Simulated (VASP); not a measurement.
## Single-point calculation of WS₂

- system: WS₂ (slab, 6 atoms in the cell)
- method: Kohn-Sham DFT of a periodic cell, LDA, VASP PAW LDA potentials, recommended, no spin polarisation (VASP 6.6.1)

The structure derives from an entry of the Crystallography Open Database. It belongs to a series of runs on one base structure; here: scf = ALGO=Normal IMIX=4 AMIX=0.4 BMIX=2.0 MAXMIX=-45 NELMDL=-5 EDIFF=1e-06 NELM=60 empty=6; the (0 0 1) slab of WS2, cut from the database cell, not relaxed.

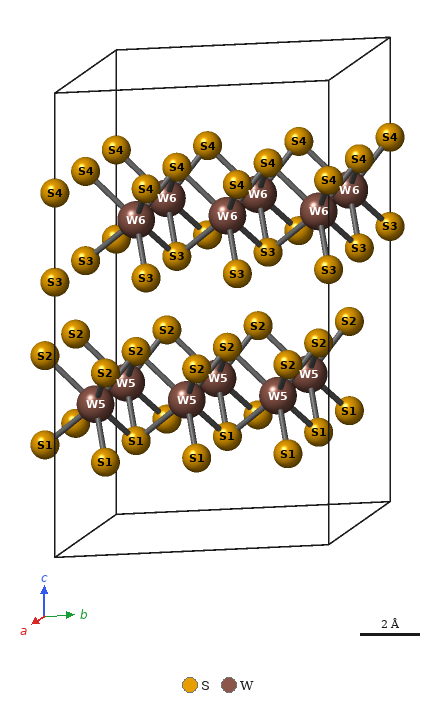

Fig. 1: The input geometry (ball-and-stick view of the 2 × 3 repeat of the cell, with the vacuum cut short, seen slightly off an axis; bonded neighbours outside the cell are drawn too; atoms are numbered from 1 in the order of the input).

Results in brief

| quantity | value |
| --- | --- |
| outcome | converged |
| electrons treated | 52 |
| free energy | −52.3696 eV |
| Fermi energy | 1.171 eV |
| gap on the k-point mesh | 1.39 eV |
| largest force (length of the vector) | 0.613 eV/Å |
| hardware | 1 thread of Intel Xeon (Sapphire Rapids), 256 GiB of memory available, shared host |
| wall time | 80 s |
| peak memory | 0.26 GiB |

Notes

Spin–orbit coupling is left out, which matters for W.

INCAR
```
ALGO = Normal
AMIX = 0.4
BMIX = 2.0
DIPOL = 0.5 0.5 0.500
EDIFF = 1E-6
ENCUT = 520
IDIPOL = 3
IMIX = 4
ISIF = 2
ISMEAR = 0
LASPH = True
LCHARG = False
LDIPOL = True
LREAL = False
LWAVE = False
MAXMIX = -45
NBANDS = 32
NELM = 60
NELMDL = -5
PREC = Accurate
SIGMA = 0.05
```

KPOINTS
```
k-points
0
Gamma
  6 6 1
```

POSCAR
```
WS2
1.0
    3.1580007685      0.0000000000      0.0000000000
   -1.5790003843      2.7349088908      0.0000000000
    0.0000000000      0.0000000000     24.2936853070
S W
4 2
Direct
    0.3333333333      0.6666666667      0.3087222011
    0.3333333333      0.6666666667      0.4375768918
    0.0000000000      0.0000000000      0.5624231082
    0.0000000000      0.0000000000      0.6912777989
    0.6666666667      0.3333333333      0.3739233342
    0.3333333333      0.6666666667      0.6276242413
```

Launched with:
```bash
cat potpaw_LDA.64/S/POTCAR potpaw_LDA.64/W_sv/POTCAR > POTCAR
mpirun -np 1 vasp_std > vasp.out
```

OSZICAR
```
N       E                     dE             d eps       ncg     rms          rms(c)
DAV:   1     0.487789016172E+03    0.48779E+03   -0.28139E+04   544   0.144E+03
DAV:   2    -0.211828762472E+02   -0.50897E+03   -0.49903E+03   568   0.364E+02
DAV:   3    -0.538961179657E+02   -0.32713E+02   -0.32409E+02   560   0.898E+01
DAV:   4    -0.550733879901E+02   -0.11773E+01   -0.11749E+01   616   0.175E+01
DAV:   5    -0.551014138280E+02   -0.28026E-01   -0.28015E-01   576   0.288E+00    0.387E+01
DAV:   6    -0.528681451892E+02    0.22333E+01   -0.49157E+00   520   0.132E+01    0.184E+01
DAV:   7    -0.524349993313E+02    0.43315E+00   -0.15873E+00   592   0.707E+00    0.272E+00
DAV:   8    -0.523780735739E+02    0.56926E-01   -0.23167E-01   560   0.263E+00    0.948E-01
DAV:   9    -0.523724054700E+02    0.56681E-02   -0.28499E-02   560   0.853E-01    0.569E-01
DAV:  10    -0.523705717989E+02    0.18337E-02   -0.20551E-03   544   0.239E-01    0.367E-01
DAV:  11    -0.523690766568E+02    0.14951E-02   -0.42367E-03   552   0.304E-01    0.165E-01
DAV:  12    -0.523691610487E+02   -0.84392E-04   -0.15011E-04   608   0.629E-02    0.755E-02
DAV:  13    -0.523692617921E+02   -0.10074E-03   -0.24050E-04   488   0.568E-02    0.390E-02
DAV:  14    -0.523693782448E+02   -0.11645E-03   -0.10507E-04   480   0.368E-02    0.382E-02
DAV:  15    -0.523693926313E+02   -0.14386E-04   -0.58557E-06   504   0.116E-02    0.287E-02
DAV:  16    -0.523694554184E+02   -0.62787E-04   -0.79597E-06   464   0.102E-02    0.142E-02
DAV:  17    -0.523695301281E+02   -0.74710E-04   -0.16287E-05   424   0.135E-02    0.149E-02
DAV:  18    -0.523695593281E+02   -0.29200E-04   -0.34920E-06   456   0.689E-03    0.413E-03
DAV:  19    -0.523695769999E+02   -0.17672E-04   -0.23912E-06   368   0.467E-03    0.439E-03
DAV:  20    -0.523695800680E+02   -0.30681E-05   -0.13984E-07   328   0.168E-03    0.246E-03
DAV:  21    -0.523695855677E+02   -0.54997E-05   -0.55084E-07   320   0.246E-03    0.443E-03
DAV:  22    -0.523695872031E+02   -0.16354E-05   -0.18995E-07   296   0.159E-03    0.819E-04
DAV:  23    -0.523695882323E+02   -0.10292E-05   -0.68878E-08   256   0.763E-04    0.463E-04
DAV:  24    -0.523695896824E+02   -0.14501E-05   -0.14000E-07   304   0.710E-04    0.584E-04
DAV:  25    -0.523695901756E+02   -0.49316E-06   -0.36682E-08   264   0.379E-04
   1 F= -.52369590E+02 E0= -.52369590E+02  d E =-.929491E-17
```

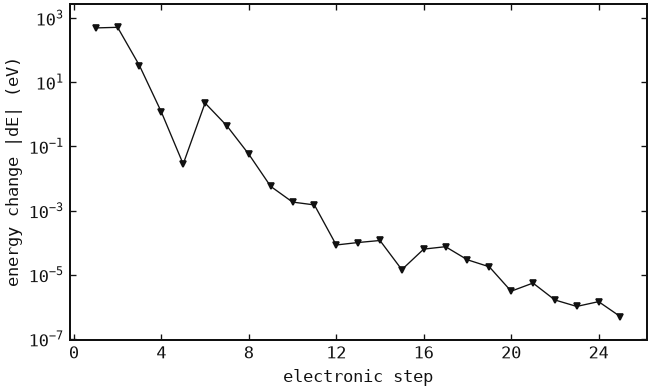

Fig. 2: Convergence of the self-consistent field: energy change |dE| against the electronic step. It takes 25 electronic steps. The density is held fixed in the first few steps, and dE rises again when its update begins.

Parts of OUTCAR
```
AMIX = 0.4
   EDIFF = 1E-6
   ENCUT = 520
   IMIX = 4
   ISIF = 2
   ISMEAR = 0
   LASPH = True
   LREAL = False
   NELM = 60
   NELMDL = -5
   PREC = Accurate

 Found      7 irreducible k-points:

 Following reciprocal coordinates:
            Coordinates               Weight
  0.000000  0.000000  0.000000      1.000000
  0.166667  0.000000  0.000000      6.000000
  0.333333 -0.000000  0.000000      6.000000
  0.500000 -0.000000  0.000000      3.000000
  0.166667  0.166667  0.000000      6.000000
  0.333333  0.166667  0.000000     12.000000
   k-points           NKPTS =      7   k-points in BZ     NKDIM =      7   number of bands    NBANDS=     32
   number of dos      NEDOS =    301   number of ions     NIONS =      6
   total plane-waves  NPLWV = 110592
   dimension x,y,z NGX =    24 NGY =   24 NGZ =  192
   dimension x,y,z NGXF=    48 NGYF=   48 NGZF=  384
   ions per type =               4   2
   NGX,Y,Z   is equivalent  to a cutoff of  12.63, 12.63, 13.14 a.u.
   NGXF,Y,Z  is equivalent  to a cutoff of  25.27, 25.27, 26.28 a.u.
 SYSTEM =  unknown system
   PREC   = accura    normal or accurate (medium, high low for compatibility)
   ISTART =      0    job   : 0-new  1-cont  2-samecut
   ICHARG =      2    charge: 1-file 2-atom 10-const
   ISPIN  =      1    spin polarized calculation?
   LNONCOLLINEAR =      F non collinear calculations
   LSORBIT =      F    spin-orbit coupling
   LASPH  =      T    aspherical Exc in radial PAW
   ENCUT  =  520.0 eV  38.22 Ry    6.18 a.u.   5.87  5.87 45.17*2*pi/ulx,y,z
   NELM   =     60;   NELMIN=  2; NELMDL= -5     # of ELM steps
   EDIFF  = 0.1E-05   stopping-criterion for ELM
   LREAL  =      F    real-space projection
   EDIFFG = 0.1E-04   stopping-criterion for IOM
   NSW    =      0    number of steps for IOM
   IBRION =     -1    ionic relax: 0-MD 1-quasi-New 2-CG
   NFREE  =      0    steps in history (QN), initial steepest desc. (CG)
   ISIF   =      2    stress and relaxation
   ISYM   =      2    0-nonsym 1-usesym 2-fastsym
   POTIM  = 0.5000    time-step for ionic-motion
   TEBEG  =    0.0;   TEEND  =   0.0 temperature during run
   PSTRESS=    0.0 pullay stress
   NELECT =      52.0000    total number of electrons
   NUPDOWN=      -1.0000    fix difference up-down
   EMIN   =  10.00;   EMAX   =-10.00  energy-range for DOS
   EFERMI =   0.00;   METHOD = LEGACY
   ISMEAR =     0;   SIGMA  =   0.05  broadening in eV -4-tet -1-fermi 0-gaus
   EFERMI_NEDOS =   21; number of points for ismear=-14 and -15
   IALGO  =     38    algorithm
   IMIX   =      4    mixing-type and parameters
     AMIX     =   0.40;   BMIX     =  2.00
     AMIX_MAG =   1.60;   BMIX_MAG =  2.00
  volume/ion in A,a.u.               =      34.97       235.99
  Fermi-wavevector in a.u.,A,eV,Ry     =   1.028316  1.943235 14.387251  1.057433
  Thomas-Fermi vector in A             =   2.162306
   LORBIT       =      0    0 simple, 1 ext, 2 COOP (PROOUT), +10 PAW based schemes
   GGA     = CA    functional components
   LHFCALC =     F    Hartree Fock is set to
   AEXX    =    0.0000 exact exchange contribution
   IVDW    =     0    specifies the selected vdW correction
   LEPSILON=     F    determine dielectric tensor
   LRPA    =     F    only Hartree local field effects (RPA)
 non-spin polarized calculation
 Gauss-broadening in eV      SIGMA  =   0.05
  energy-cutoff  :      520.00
  volume of cell :      209.82
 maximum number of plane-waves:      5660
 NGX is ok and might be reduce to    24
   NGX = 11   NGY = 11   NGZ = 91

 dipolmoment           0.000000      0.000000      0.002992 electrons x Angstroem

 number of electron      51.9999993 magnetization

 dipolmoment           0.000000      0.000000     -0.000629 electrons x Angstroem

 Free energy of the ion-electron system (eV)
  ---------------------------------------------------
  ext. energy  EPLUGINS =         0.00000000
  ---------------------------------------------------
  free energy    TOTEN  =       -52.36959018 eV

  energy without entropy =      -52.36959018  energy(sigma->0) =      -52.36959018

 E-fermi :   1.1713     XC(G=0):  -6.1181     alpha+bet : -6.6888

 val. band max:        0.8881931226   @ k =   0.0000   0.0000   0.0000
 cond. band min:       2.2810793047   @ k =   0.1667   0.1667   0.0000
 fundamental gap:      1.3928861821
 Fermi energy:         1.1713249326

 k-point     1 :       0.0000    0.0000    0.0000
  band No.  band energies     occupation
      1     -73.0687      2.00000
      2     -73.0364      2.00000
      3     -37.6025      2.00000
      4     -37.5702      2.00000
      5     -37.4099      2.00000
      6     -37.4099      2.00000
      7     -37.3777      2.00000
      8     -37.3777      2.00000
      9     -14.3768      2.00000
     10     -14.2537      2.00000
     11     -12.7409      2.00000
     12     -12.5169      2.00000
     13      -6.2657      2.00000
     14      -5.7255      2.00000
     15      -2.4194      2.00000
     16      -2.4194      2.00000
     17      -2.3876      2.00000
     18      -2.3876      2.00000
     19      -2.2401      2.00000
     20      -1.1481      2.00000
     21      -1.1481      2.00000
     22      -1.1406      2.00000
     23      -1.1109      2.00000
     24      -1.1109      2.00000
     25       0.1584      2.00000
     26       0.8882      2.00000
     27       3.3393      0.00000
     28       3.3393      0.00000
     29       3.4152      0.00000
     30       3.4152      0.00000
     31       3.5696      0.00000
     32       3.5779      0.00000

 k-point     2 :       0.1667    0.0000    0.0000
  band No.  band energies     occupation
      1     -73.0638      2.00000
      2     -73.0315      2.00000
      3     -37.5854      2.00000
      4     -37.5531      2.00000
      5     -37.5044      2.00000
      6     -37.4721      2.00000
      7     -37.4319      2.00000
      8     -37.3996      2.00000
      9     -13.9181      2.00000
     10     -13.7958      2.00000
     11     -12.5600      2.00000
     12     -12.3628      2.00000
     13      -5.7494      2.00000
     14      -5.2167      2.00000
     15      -3.4165      2.00000
     16      -3.3803      2.00000
     17      -3.0012      2.00000
     18      -2.5295      2.00000
     19      -1.9979      2.00000
     20      -1.9705      2.00000
     21      -1.7441      2.00000
     22      -1.6997      2.00000
     23      -1.1123      2.00000
     24      -0.6811      2.00000
     25      -0.0300      2.00000
     26       0.2567      2.00000
     27       2.7120      0.00000
     28       3.0256      0.00000
     29       3.1713      0.00000
     30       3.2859      0.00000
     31       3.2891      0.00000
     32       3.4947      0.00000

 k-point     3 :       0.3333   -0.0000    0.0000
  band No.  band energies     occupation
      1     -73.0541      2.00000
      2     -73.0218      2.00000
      3     -37.6888      2.00000
      4     -37.6565      2.00000
      5     -37.5509      2.00000
      6     -37.5187      2.00000
      7     -37.4755      2.00000
      8     -37.4432      2.00000
      9     -12.8313      2.00000
     10     -12.7275      2.00000
     11     -12.1402      2.00000
     12     -12.0157      2.00000
     13      -5.4837      2.00000
     14      -5.3363      2.00000
     15      -4.3393      2.00000
     16      -4.1118      2.00000
     17      -4.0312      2.00000
     18      -3.8338      2.00000
     19      -2.6544      2.00000
     20      -2.6045      2.00000
     21      -1.6526      2.00000
     22      -1.2764      2.00000
     23      -1.1200      2.00000
     24      -1.0492      2.00000
     25      -0.8084      2.00000
     26      -0.7140      2.00000
     27       2.8607      0.00000
     28       3.0212      0.00000
     29       3.1110      0.00000
     30       3.2594      0.00000
     31       4.0519      0.00000
     32       4.3302      0.00000

 k-point     4 :       0.5000   -0.0000    0.0000
  band No.  band energies     occupation
      1     -73.0493      2.00000
      2     -73.0170      2.00000
      3     -37.7789      2.00000
      4     -37.7466      2.00000
      5     -37.5337      2.00000
      6     -37.5014      2.00000
      7     -37.4971      2.00000
      8     -37.4649      2.00000
      9     -12.1253      2.00000
     10     -12.0714      2.00000
     11     -11.8800      2.00000
     12     -11.8171      2.00000
     13      -6.1540      2.00000
     14      -6.0725      2.00000
     15      -4.8461      2.00000
     16      -4.7172      2.00000
     17      -4.0882      2.00000
     18      -3.9091      2.00000
     19      -2.9985      2.00000
     20      -2.9466      2.00000
     21      -1.8557      2.00000
     22      -1.5319      2.00000
     23      -0.7821      2.00000
     24      -0.6757      2.00000
     25      -0.5096      2.00000
     26      -0.4121      2.00000
     27       3.3576      0.00000
     28       3.3972      0.00000
     29       3.7388      0.00000
     30       3.8436      0.00000
     31       4.3816      0.00000
     32       4.6187      0.00000

 k-point     5 :       0.1667    0.1667    0.0000
  band No.  band energies     occupation
      1     -73.0566      2.00000
      2     -73.0242      2.00000
      3     -37.6259      2.00000
      4     -37.5936      2.00000
      5     -37.5596      2.00000
      6     -37.5273      2.00000
      7     -37.4825      2.00000
      8     -37.4502      2.00000
      9     -13.1351      2.00000
     10     -13.0220      2.00000
     11     -12.2511      2.00000
     12     -12.1033      2.00000
     13      -5.1431      2.00000
     14      -4.8085      2.00000
     15      -4.2137      2.00000
     16      -4.0858      2.00000
     17      -3.6249      2.00000
     18      -3.4831      2.00000
     19      -3.1185      2.00000
     20      -2.8815      2.00000
     21      -1.8231      2.00000
     22      -1.7623      2.00000
     23      -0.9713      2.00000
     24      -0.7440      2.00000
     25      -0.4340      2.00000
     26      -0.4032      2.00000
     27       2.2811      0.00000
     28       2.6420      0.00000
     29       3.2271      0.00000
     30       3.3128      0.00000
     31       3.4308      0.00000
     32       3.7508      0.00000

 k-point     6 :       0.3333    0.1667    0.0000
  band No.  band energies     occupation
      1     -73.0493      2.00000
      2     -73.0169      2.00000
      3     -37.7329      2.00000
      4     -37.7007      2.00000
      5     -37.5450      2.00000
      6     -37.5337      2.00000
      7     -37.5128      2.00000
      8     -37.5014      2.00000
      9     -12.1555      2.00000
     10     -12.0890      2.00000
     11     -11.8627      2.00000
     12     -11.7926      2.00000
     13      -5.6139      2.00000
     14      -5.5329      2.00000
     15      -4.8924      2.00000
     16      -4.8391      2.00000
     17      -3.9265      2.00000
     18      -3.7358      2.00000
     19      -3.1688      2.00000
     20      -2.9809      2.00000
     21      -2.3885      2.00000
     22      -2.2525      2.00000
     23      -1.5825      2.00000
     24      -1.4398      2.00000
     25      -0.1823      2.00000
     26      -0.1270      2.00000
     27       2.8779      0.00000
     28       3.1628      0.00000
     29       3.7613      0.00000
     30       3.8469      0.00000
     31       4.0487      0.00000
     32       4.2355      0.00000

 [... further k-points ...]

------------------------ aborting loop because EDIFF is reached ----------------------------------------

 vacuum level on the upper side and lower side of the slab       (xc-potential included)        -0.014        -0.002

  FORCE on cell =-STRESS in cart. coord.  units (eV):
  Direction    XX          YY          ZZ          XY          YZ          ZX
  --------------------------------------------------------------------------------------
  -------------------------------------------------------------------------------------
  Total       -2.4160020     -2.4160020     -1.8970508      0.0000000      0.0000000     -0.0000000
  in kB      -18.4484285    -18.4484285    -14.4857520      0.0000000      0.0000000     -0.0000000
  external PRESSURE =     -17.1275363 kB  Pullay stress =       0.0000000 kB

 VOLUME and BASIS-vectors are now :
 -----------------------------------------------------------------------------
  energy-cutoff  :      520.00
  volume of cell :      209.82
      direct lattice vectors                 reciprocal lattice vectors
     3.158000768  0.000000000  0.000000000     0.316656034  0.182821447  0.000000000
    -1.579000384  2.734908891  0.000000000     0.000000000  0.365642893  0.000000000
     0.000000000  0.000000000 24.293685307     0.000000000  0.000000000  0.041162960

 POSITION                                       TOTAL-FORCE (eV/Angst)
 -----------------------------------------------------------------------------------
     -0.00000      1.82327      7.50000        -0.000000      0.000000      0.579338
     -0.00000      1.82327     10.63036         0.000000     -0.000000      0.073812
      0.00000      0.00000     13.66333        -0.000000      0.000000      0.516501
      0.00000      0.00000     16.79369         0.000000      0.000000      0.020746
      1.57900      0.91164      9.08398         0.000000     -0.000000     -0.612623
     -0.00000      1.82327     15.24731        -0.000000      0.000000     -0.577775
 -----------------------------------------------------------------------------------
    total drift:                                0.000000     -0.000000     -0.000055

  FREE ENERGIE OF THE ION-ELECTRON SYSTEM (eV)
  ---------------------------------------------------
  free  energy   TOTEN  =       -52.3695901756 eV

  energy  without entropy=      -52.3695901756  energy(sigma->0) =      -52.36959018

 vacuum level on the upper side and lower side of the slab         6.388         6.401
```

CONTCAR
```
WS2
   1.00000000000000
     3.1580007685000000    0.0000000000000000    0.0000000000000000
    -1.5790003843000000    2.7349088907999999    0.0000000000000000
     0.0000000000000000    0.0000000000000000   24.2936853070000005
  S               W
     4     2
Direct
     0.3333333332999970    0.6666666667000030    0.3087222010999966
     0.3333333332999970    0.6666666667000030    0.4375768917999991
     0.0000000000000000    0.0000000000000000    0.5624231082000009
     0.0000000000000000    0.0000000000000000    0.6912777989000034
     0.6666666667000030    0.3333333332999970    0.3739233342000006
     0.3333333332999970    0.6666666667000030    0.6276242412999977

  0.00000000E+00  0.00000000E+00  0.00000000E+00
  0.00000000E+00  0.00000000E+00  0.00000000E+00
  0.00000000E+00  0.00000000E+00  0.00000000E+00
  0.00000000E+00  0.00000000E+00  0.00000000E+00
  0.00000000E+00  0.00000000E+00  0.00000000E+00
  0.00000000E+00  0.00000000E+00  0.00000000E+00
```

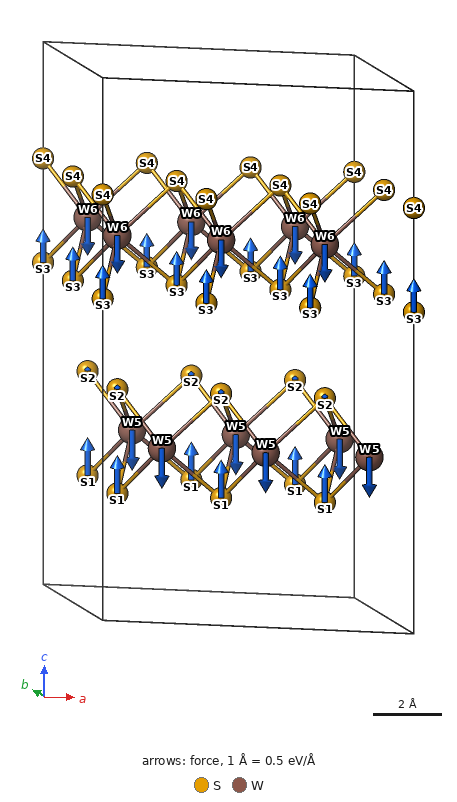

Fig. 3: Forces on the atoms as blue arrows (ball-and-stick view of the 3 × 2 repeat of the cell, with the vacuum cut short, seen slightly off an axis; atoms are numbered from 1 in the order of the input); the smallest are left out. The largest act on W5 (0.61 eV/Å); S1 (0.58 eV/Å); W6 (0.58 eV/Å); S3 (0.52 eV/Å). The geometry is not a stationary point of this energy.
